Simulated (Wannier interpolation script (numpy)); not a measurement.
# Berry curvature of FeNi₃

Awaruite (FeNi₃), cubic, space group Pm3̄m (No. 221), with a = 3.545 Å. PBE with spin–orbit coupling in Quantum ESPRESSO; Wannier functions on 4 × 4 × 4 k-points give the curvature at any point between. The map shows the z component of the Berry curvature of the filled states on the plane through Γ at right angles to z, over one repeat of the reciprocal lattice. x, y and z run along the cube edges. The majority spins point along +z; turning them round would reverse the colours.

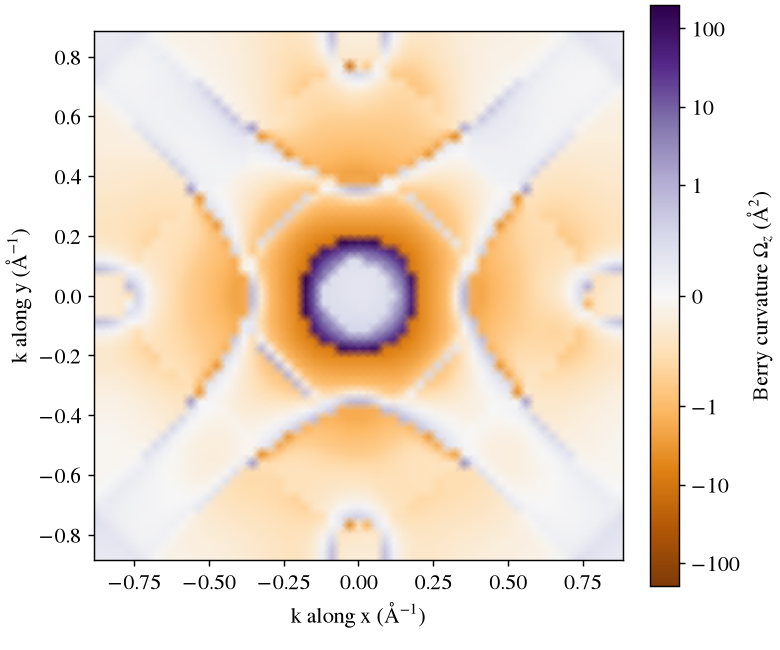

The curvature is very uneven: 0.7 % of the points hold half of its total size. Sampled on 61 × 61 points, the values run from −12.8 to 196 Å², and the colour scale is logarithmic away from zero. The points lie 0.030 Å⁻¹ apart; finer structure doesn't show, so thin lines can break up into dashes, and the extremes depend on the spacing. Large values arise where a filled and an empty band nearly touch. Sums over the zone, such as the Hall conductivity, therefore need dense meshes.

Unless a measurement is named, the values are calculated.

Wall times in the study that this comes from, which may hold more runs than are used here (PBE, spin-orbit, FeNi3, 4 atoms, cutoff 1129.3 eV), on shared hosts:

| program | run | k-mesh | hardware | wall time |
| --- | --- | --- | --- | --- |
| Quantum ESPRESSO's pw.x | SCF | 6×6×6 | 4 MPI ranks of AMD EPYC 7571 | 9.6 min |
| Quantum ESPRESSO's pw.x | states at fixed density | 4×4×4 | 4 MPI ranks of AMD EPYC 7571 | 18 min |
| Wannier interpolation script | sums over meshes up to 72×72×72 | 4×4×4 | 4 threads of AMD EPYC 7571 | 16 min |

Each time is that of one step. Some steps read the files of earlier runs, which need not all be listed here.
